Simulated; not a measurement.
# Quasi-harmonic free energies of RbBr

RbBr, cubic, space group Fm3̄m (No. 225). Phonons at six volumes (PBE, Quantum ESPRESSO) give the vibrational free energy that is added to the static energy. Triangles mark the minima; the curves are shifted so that they don't overlap.

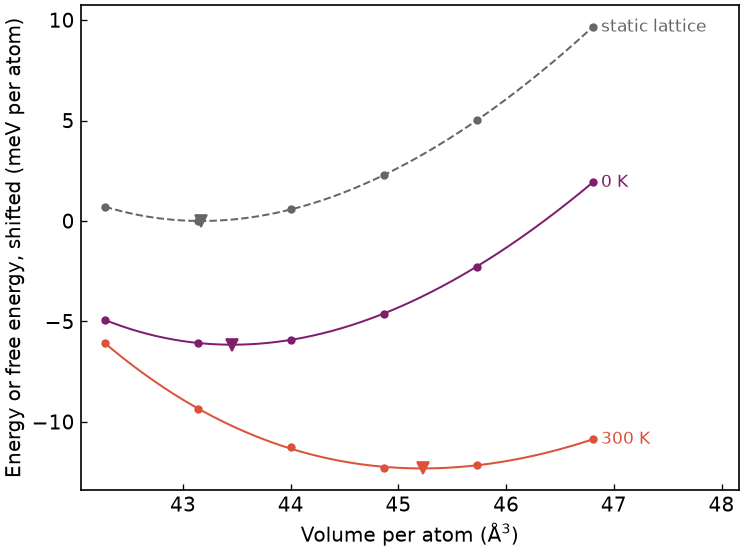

Zero-point vibrations alone move the best volume from 43.17 to 43.45 Å³ per atom, by 0.66 %. At 300 K the minimum lies at 45.23 Å³, 4.1 % above that at 0 K. Where phonons soften on expansion, a larger volume gains entropy, and with temperature that outweighs the elastic cost.

Unless a measurement is named, the values are calculated.

Wall times in the study that this comes from, which may hold more runs than are used here (PBE, RbBr, cutoff 40 Ry), on shared hosts:

| program | run | atoms | k-mesh | supercell | hardware | runs | wall time |
| --- | --- | --- | --- | --- | --- | --- | --- |
| Quantum ESPRESSO's pw.x | SCF | 2 | 4×4×4 | – | 4 MPI ranks of Arm Neoverse N1 | 1 | 4.8 s |
| Quantum ESPRESSO's pw.x | cell relaxation | 2 | 6×6×6 | – | 4 MPI ranks of Arm Neoverse N1 | 1 | 50 s |
| Quantum ESPRESSO's pw.x | SCF | 2 | 8×8×8 | – | 4 MPI ranks of Arm Neoverse N1 | 6 | 10 to 11 s each |
| Quantum ESPRESSO's ph.x | phonons by linear response | 2 | 8×8×8 | – | 4 MPI ranks of Arm Neoverse N1 | 6 | 3.2 to 3.3 min each |
| Quantum ESPRESSO's pw.x | SCF | 16 in the unit cell | 2×2×2 | 2×2×2 | 2 MPI ranks of Arm Neoverse N1 | 7 | 4.8 to 5.4 min each |

Each time is that of one step. Some steps read the files of earlier runs, which need not all be listed here.

[This study's Quantum ESPRESSO runs used version 7.5.]
